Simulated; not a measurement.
## Single-point calculation, with input and output: Ba3N

Ba3N (P6₃/mcm, 8 atoms in the cell), computed with DFT PBE, scalar-relativistic, plane waves, PAW, no spin polarisation.

The structure derives from a Materials Project entry. It belongs to a series of runs on one base structure; here: structure listed in a database for this formula (P6_3/mcm, No. 193). Figures and captions count atoms from 1; the log counts them from 0 in places.

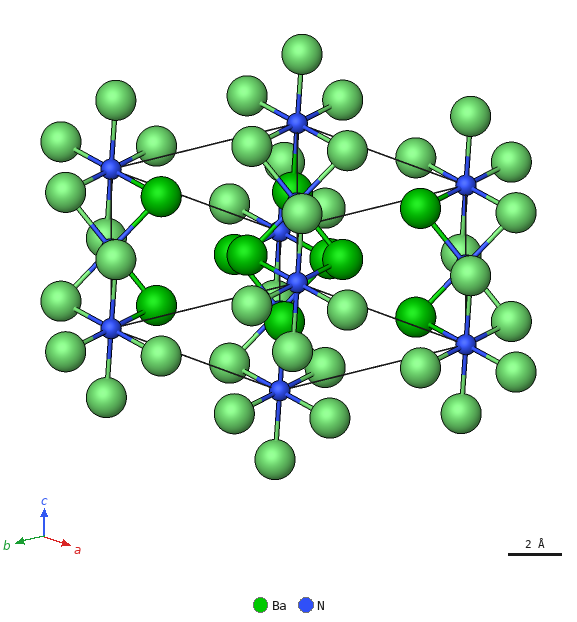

*The structure (ball-and-stick view of the cell of the calculation, seen at an oblique angle; neighbours outside the cell are drawn fainter).*

Input
```yaml
crystal:
  lattice:
    - [7.795591577, 0.0, 0.0]
    - [-3.8977957885, 6.7511803432, 0.0]
    - [0.0, 0.0, 7.11102095]
  atoms:
    - { symbol: Ba, position: [0.0, 0.73069501, 0.75] }
    - { symbol: Ba, position: [0.0, 0.26930499, 0.25] }
    - { symbol: Ba, position: [0.73069501, 0.73069501, 0.25] }
    - { symbol: Ba, position: [0.73069501, 0.0, 0.75] }
    - { symbol: Ba, position: [0.26930499, 0.26930499, 0.75] }
    - { symbol: Ba, position: [0.26930499, 0.0, 0.25] }
    - { symbol: "N", position: [0.0, 0.0, 0.5] }
    - { symbol: "N", position: [0.0, 0.0, 0.0] }
basis:
  ecutwfc: 420
kpoints:
  mp_grid: { grid: [3, 3, 4] }
hamiltonian:
  xc: pbe
scf:
  occupations: { method: gaussian, width: 0.1 }
  lower_state_search: "off"
output:
  forces: true
  stress: true
  eigenvalues: true
```

Run on 1 thread of Intel Xeon (Sapphire Rapids), 64 GiB of memory available, shared host.

Launched with:
```bash
dft run input.yaml --threads 1 --pin off --max-ram 2560MiB --backend cpu --events-out ev --progress --plain --runs-dir out
```

Log
```
Engine: dft, x86_64-unknown-linux-gnu
Pseudopotentials: kind: paw
Pseudopotential: Ba, paw, valence charge 10, recommended cutoff 420 eV (normal), Ba.paw
Pseudopotential: N, paw, valence charge 5, recommended cutoff 420 eV (normal), N.paw
Functional definition: PBE
  parameter kappa = 0.804
  parameter beta = 0.06672455060314922
  exchange = pbe_x(kappa = kappa, mu = beta*pi^2/3)
  correlation = pbe_c(beta = beta)
Crystal: 8 atoms, lattice volume = 374.249 Å³
Basis set: ecut = 420 eV, 7313 PW (Γ), exchange–correlation on 108×108×96 points (8 copies of the dense FFT grid, shifted against one another)
Bands: 43, of which v1, the nominal top of the filled ones, is band 35 counted from 1 (34 counted from 0)
Symmetry: 24 space group operations
Space group: P63/mcm (ITA 193), of the structure as read, at distance tolerance 7.2e-5 Å
k-points: 9 of 36
Non-local potential: Ba, projectors of the file, l = 0: 3, l = 1: 2, l = 2: 2, l = 3: 2
Non-local potential: N, projectors of the file, l = 0: 2, l = 1: 2, l = 2: 1
PAW form: soft (Blöchl's): semilocal exchange-correlation on the pseudo side does not see the compensation charge
PAW one-centre angular grid: Ba, 194 points (default); XC on 64 Gauss nodes
PAW one-centre angular grid: N, 110 points (default); XC on 64 Gauss nodes
Initial density: superposition of atomic densities (neutral atoms: chi_scale 0, normalization atom), corrected by the library's trained network
Initial wavefunctions: pseudopotential atomic-orbital guess
Functional: x = pbe(κ = 0.804, μ = 0.2195149727645171), c = pbe(β = 0.06672455060314922)
SCF iter   1: F=—  HF=-36468.090189 eV  |F-HF|=—  |Δ(HF+E_count)|=         —  Δρ=4.71e-3  dr2=1.62e-1  ethr=1.77e-3  ⟨swp⟩=12.1  Hψ=2372  notcnv=0
preconditioner: auto → Kerker (q_TF=auto, 2.063 Å⁻¹)  [metal: Δε(μ)=0.028 eV  Ē_g=2.320 eV  σ=0.100 eV  W_gap=0.16  n_scr=70 (ndim 8)  ℏωp=8.1 eV  f_vac=0.000  D(μ)=5.76/eV (n_scr^D=26)]
SCF iter   2: F=—  HF=-36468.069063 eV  |F-HF|=—  |Δ(HF+E_count)|=   2.11e-2  Δρ=2.89e-3  dr2=2.61e-2  ethr=2.32e-4  ⟨swp⟩=2.1  Hψ=580  notcnv=0  defer=3
SCF iter   3: F=—  HF=-36468.064865 eV  |F-HF|=—  |Δ(HF+E_count)|=   4.20e-3  Δρ=8.64e-4  dr2=5.03e-3  ethr=3.73e-5  ⟨swp⟩=2.0  Hψ=467  notcnv=0  defer=3
SCF iter   4: F=—  HF=-36468.064015 eV  |F-HF|=—  |Δ(HF+E_count)|=   8.50e-4  Δρ=1.92e-4  dr2=5.90e-4  ethr=7.18e-6  ⟨swp⟩=2.2  Hψ=500  notcnv=0  defer=3
SCF iter   5: F=—  HF=-36468.063954 eV  |F-HF|=—  |Δ(HF+E_count)|=   6.08e-5  Δρ=6.94e-5  dr2=1.62e-5  ethr=8.43e-7  ⟨swp⟩=3.0  Hψ=664  notcnv=0  defer=3
SCF iter   6: F=—  HF=-36468.064077 eV  |F-HF|=—  |Δ(HF+E_count)|=   1.23e-4  Δρ=1.66e-5  dr2=2.03e-6  ethr=2.31e-8  ⟨swp⟩=2.2  Hψ=656  notcnv=0  defer=2
SCF iter   7: F=—  HF=-36468.064077 eV  |F-HF|=—  |Δ(HF+E_count)|=   1.72e-7  Δρ=4.27e-6  dr2=1.09e-7  ethr=2.90e-9  ⟨swp⟩=2.8  Hψ=687  notcnv=0  defer=2
SCF iter   8: F=-36468.064078 eV  HF=-36468.064078 eV  |F-HF|=2.42e-9  |Δ(HF+E_count)|=   5.07e-8  Δρ=1.02e-6  dr2=7.82e-9  ethr=1.43e-10  ⟨swp⟩=10.0  Hψ=1889  notcnv=0
SCF 1 converged in 8 iterations: F = -36468.064078 eV  dr2 = 7.82e-9
  greatest PAW one-centre occupation: 0.957 electrons in one spin orbital (limit 2), on the Ba atom at site 5 (counted from 0), in its partial waves of l = 0
```

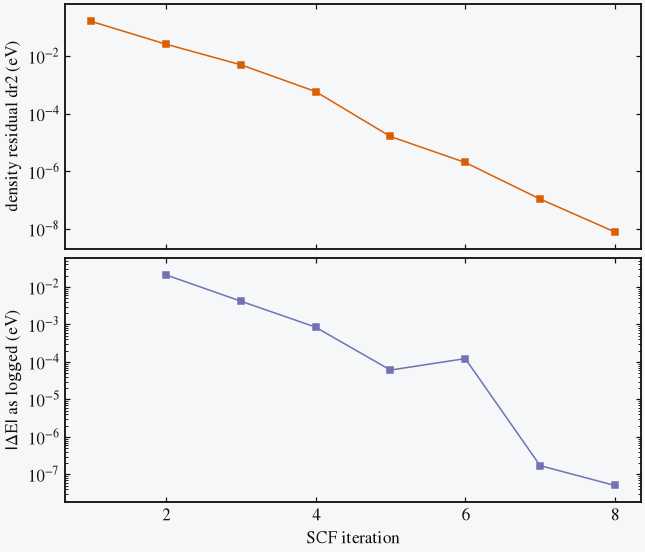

*Convergence of the self-consistent field: density residual dr2 and size of the energy change against the SCF iteration.*

The residual falls at every step.

```
SCF converged after 8 iterations
Free energy (F): -36468.064078 eV
Harris-Foulkes:  -36468.064078 eV  (|F-HF|=2.42e-9)
Internal energy: -36468.034469 eV  (E = F + TS)
E sigma→0 (E₀):  -36468.049273 eV
Entropy (-TS):   -0.029609 eV (-3.701 meV/atom)
Fermi energy:    6.233348 eV
--- Per-component energies (eV) ---
  E_band       = -477.220363
  E_kinetic    = 1261.213043
  E_local      = -3732.211188  (includes V_loc(G=0)·N_el)
  E_nonlocal   = 434.479507
  E_hartree    = 1385.858282
  E_xc         = -1124.700638
  E_vxc        = -961.483554  (∫ρ·V_xc dr)
  E_paw        = -31608.135390  (= ΣΔE_a)
  E_vpaw       = -250.933528  (= ΣTr[D̂ρ^β])
  E_aug_tail   = 0.000167  (compensation charges beyond the density's cutoff)
  E_ewald      = -3084.538251
  E_smearing   = -0.029609  (= −TS)
  E_closure    = 0.000000  (closes the sum)
  Σ components = -36468.064078   (vs F -36468.064078, Δ=0.00e0)
--- Forces (eV/Å), atoms counted from 1 ---
  atom   1  Ba    -0.06416045     0.11112915     0.00000000
  atom   2  Ba     0.06416045    -0.11112915     0.00000000
  atom   3  Ba     0.06416045     0.11112915     0.00000000
  atom   4  Ba     0.12832089     0.00000000     0.00000000
  atom   5  Ba    -0.06416045    -0.11112915     0.00000000
  atom   6  Ba    -0.12832089     0.00000000     0.00000000
  atom   7  N     -0.00000000     0.00000000     0.00000000
  atom   8  N     -0.00000000     0.00000000     0.00000000
  max |Σ_I F_I| component: 2.78e-17 eV/Å
--- Stress (GPa, compression-positive) ---
       -0.545546       0.000000       0.000000
       -0.000000      -0.545546       0.000000
        0.000000       0.000000      -0.753180
  P = ⅓ Tr σ = -0.6148 GPa (-6.148 kbar)
--- Band table (eV; the first three rows and the last of 9) ---
  k-point 0: bands = ["-22.3445", "-22.2588", "-22.2016", "-22.2016", "-22.1660", "-22.1660", "-8.8763", "-8.6552", "-7.9391", "-7.7931", "-7.7931", "-7.7738", "-7.7738", "-7.6248", "-7.6248", "-7.4632", "-7.2942", "-7.2573", "-7.2573", "-7.2124", "-7.0675", "-7.0675", "-7.0502", "-7.0502", "-5.2559", "-4.9558", "3.9683", "4.1331", "4.1614", "4.1614", "4.2386", "4.2386", "4.5300", "5.9455", "6.5619", "6.6312", "6.6312", "6.9301", "7.0439", "7.1525", "7.1525", "7.1933", "7.1933"]
  k-point 1: bands = ["-22.3321", "-22.2715", "-22.1964", "-22.1964", "-22.1713", "-22.1713", "-8.8341", "-8.6658", "-7.8798", "-7.8591", "-7.8591", "-7.8177", "-7.8177", "-7.4978", "-7.4978", "-7.4391", "-7.3574", "-7.3196", "-7.2646", "-7.2646", "-7.0656", "-7.0656", "-7.0527", "-7.0527", "-5.1867", "-4.9703", "3.9275", "4.0101", "4.0876", "4.0876", "4.1465", "4.1465", "4.7787", "5.7290", "6.6540", "6.8402", "6.8402", "7.0302", "7.1991", "7.1991", "7.2525", "7.2525", "7.3099"]
  k-point 2: bands = ["-22.3020", "-22.3020", "-22.1839", "-22.1839", "-22.1839", "-22.1839", "-8.7370", "-8.7370", "-7.8761", "-7.8761", "-7.8761", "-7.8761", "-7.6577", "-7.6577", "-7.3801", "-7.3801", "-7.3389", "-7.3389", "-7.3389", "-7.3389", "-7.0591", "-7.0591", "-7.0591", "-7.0591", "-5.0522", "-5.0522", "3.9015", "3.9015", "4.0411", "4.0411", "4.0411", "4.0411", "5.2853", "5.2853", "6.8722", "6.8722", "7.1786", "7.1786", "7.1786", "7.1786", "7.4384", "7.4384", "7.4384"]
  k-point 8: bands = ["-22.2973", "-22.2973", "-22.1863", "-22.1863", "-22.1863", "-22.1863", "-8.7450", "-8.7450", "-7.8639", "-7.8639", "-7.8639", "-7.8639", "-7.6159", "-7.6159", "-7.3500", "-7.3500", "-7.3500", "-7.3500", "-7.3322", "-7.3322", "-7.1016", "-7.1016", "-7.1016", "-7.1016", "-5.0663", "-5.0663", "4.0528", "4.0528", "4.0528", "4.0528", "4.1902", "4.1902", "5.9355", "5.9355", "5.9355", "5.9355", "6.2150", "6.2150", "7.1944", "7.1944", "7.1944", "7.1944", "7.9473"]
```

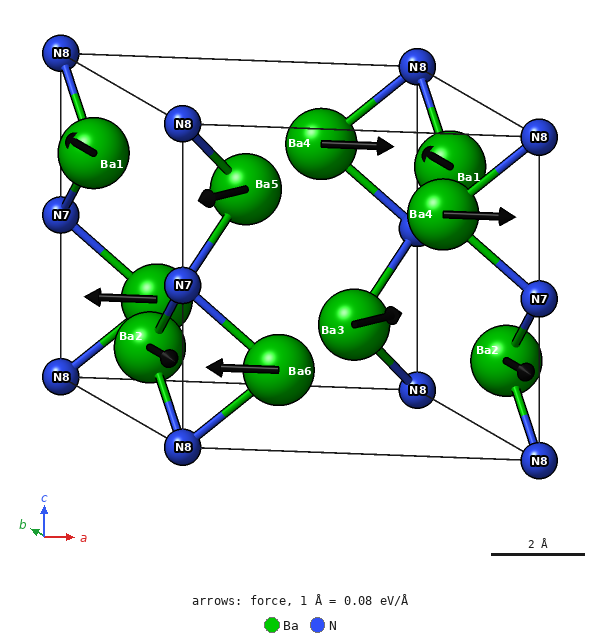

*Forces on the atoms as black arrows (ball-and-stick view of the cell of the calculation, seen slightly off an axis; atoms are numbered from 1 in the order of the input).*

The largest act on all 6 Ba atoms (0.13 eV/Å). The geometry is not a stationary point of this energy.

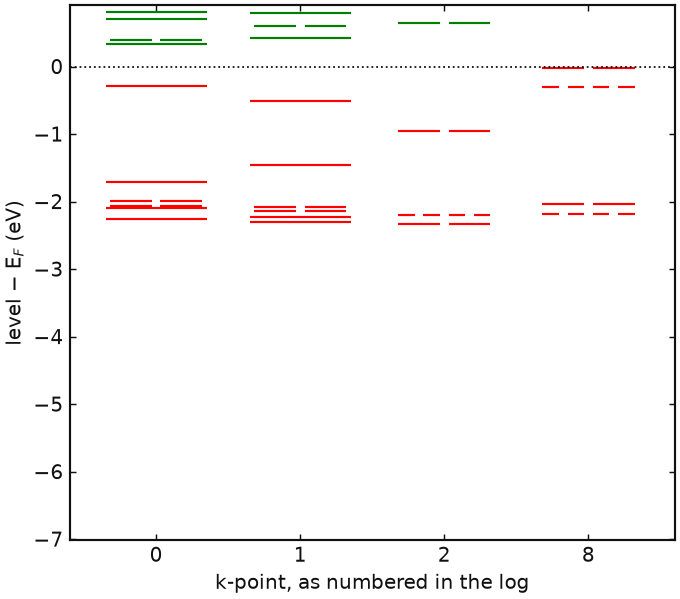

*Kohn–Sham levels near the Fermi level (dotted) at the few k-points that the log prints; levels within 0.02 eV of each other stand side by side.*

The system is metallic on the full mesh.

Summary

```csv
quantity,value
outcome,converged
space group (tolerance 0.01 Å),P6₃/mcm (193)
electrons treated,70
free energy,−36468.0641 eV
Fermi energy,6.233 eV
gap on the k-point mesh,none (metallic)
pressure,−0.61 GPa
largest force (length of the vector),0.128 eV/Å
wall time,7.7 s
peak memory,0.62 GiB
```
